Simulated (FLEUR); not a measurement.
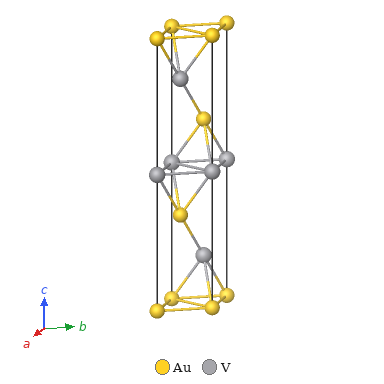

System: VAu, space group R-3m (No. 166). The picture shows the conventional cell.

Structure:
```cif
data_structure
_symmetry_space_group_name_H-M 'P 1'
_symmetry_Int_Tables_number 1
_cell_length_a 4.8902
_cell_length_b 4.8902
_cell_length_c 4.8902
_cell_angle_alpha 33.526
_cell_angle_beta 33.526
_cell_angle_gamma 33.526
_cell_volume 31.77
loop_
_atom_site_label
_atom_site_type_symbol
_atom_site_fract_x
_atom_site_fract_y
_atom_site_fract_z
_atom_site_occupancy
Au1 Au 0.00000 0.00000 0.00000 1
V1 V 0.50000 0.50000 0.50000 1
```

Computed with FLEUR MaX-R8.1 (patched build s14): all-electron LAPW DFT, collinear spins; energies at scaled volumes of the given cell, shape and fractions fixed, counted from the fit's minimum, third-order Birch-Murnaghan fit. Level: PBEsol, collinear spin, no spin-orbit coupling.

k mesh 11×11×11; occupations Gaussian; smearing width 0.05 eV; potentials all electron; program settings basis FLAPW, kmax 4 1/bohr.

What does the calculation give for the energy against volume? The volume takes the values 14.93, 15.25, 15.89, 16.52, 16.84 Å³/atom.

A third-order Birch–Murnaghan fit gives V0 = 15.09 Å³/atom, B0 = 198 GPa and B′ = 5.0. The energy rises from 0.99 meV/atom at volume 14.93 Å³/atom to 100.77 meV/atom at 16.84 Å³/atom.

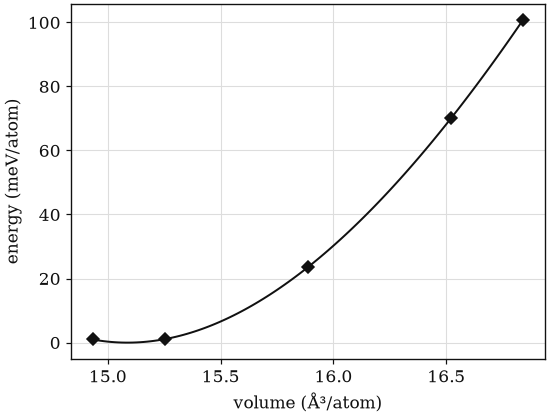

Note: small basis for a fit; spin-orbit coupling left out, heavy elements; shape and atomic fractions are frozen while scaling, which makes layered, chain and framework solids too stiff.
